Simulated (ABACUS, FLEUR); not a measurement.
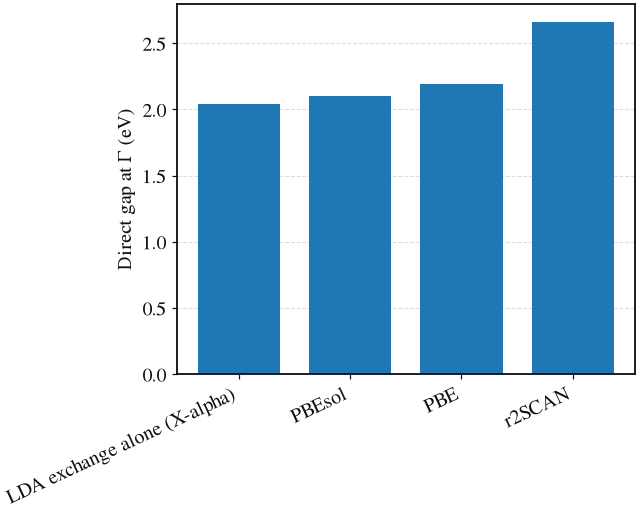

Direct gap at Γ, by several methods on one cell of BaTiO₃, space group P4mm, 5 atoms in the cell, volume scaled by a factor 0.94; a = 3.918 Å, c = 3.936 Å (tetragonal axes). All runs are without spin-orbit coupling and carry no moments. The smallest gap is indirect or lies off these points.

How do the methods rank at Γ?

From low to high: LDA exchange alone (X-alpha) 2.04, PBEsol 2.10, PBE 2.19, r2SCAN 2.66 eV.

| method | program | Γ (eV) |
| --- | --- | --- |
| LDA exchange alone (X-alpha) | FLEUR | 2.04 |
| PBEsol | FLEUR | 2.10 |
| PBE | FLEUR | 2.19 |
| r2SCAN | ABACUS | 2.66 |

Settings. LDA exchange alone (X-alpha): all-electron, 7×7×7 k mesh, Fermi-Dirac smearing of 0.05 eV (FLEUR). PBEsol: all-electron, 7×7×7 k mesh, Fermi-Dirac smearing of 0.05 eV (FLEUR MaX-R8.1 (patched build s14)). PBE: all-electron, 7×7×7 k mesh, Fermi-Dirac smearing of 0.05 eV (FLEUR MaX-R8.1 (later development tree)). r2SCAN: SG15 ONCV 1.2 PBE, 4×4×4 k mesh, 1320 eV cutoff, Fermi-Dirac smearing of 0.05 eV (ABACUS 3.10.1).

These are four of the 12 methods that were run on this cell. The runs come from different programs and meshes, which adds differences of its own. LDA, GGA and most meta-GGA functionals understate gaps. r2SCAN: the potentials were made for another functional. Over all k points computed the smallest gap is 1.97 eV in LDA exchange alone (X-alpha), 2.01 eV in PBEsol, 2.11 eV in PBE and 2.45 eV in r2SCAN, and a mesh with an odd division can miss a smaller one.

Wall-clock times with 5 atoms in the input: PBE equation of state in FLEUR, 2 min on one thread; Xalpha equation of state in FLEUR, 9.6 min on one thread; PBEsol equation of state in FLEUR, 10 min on one thread. They ran on various Arm Neoverse and Intel Xeon processors. This isn't a like-for-like benchmark. The hosts were shared with other jobs.
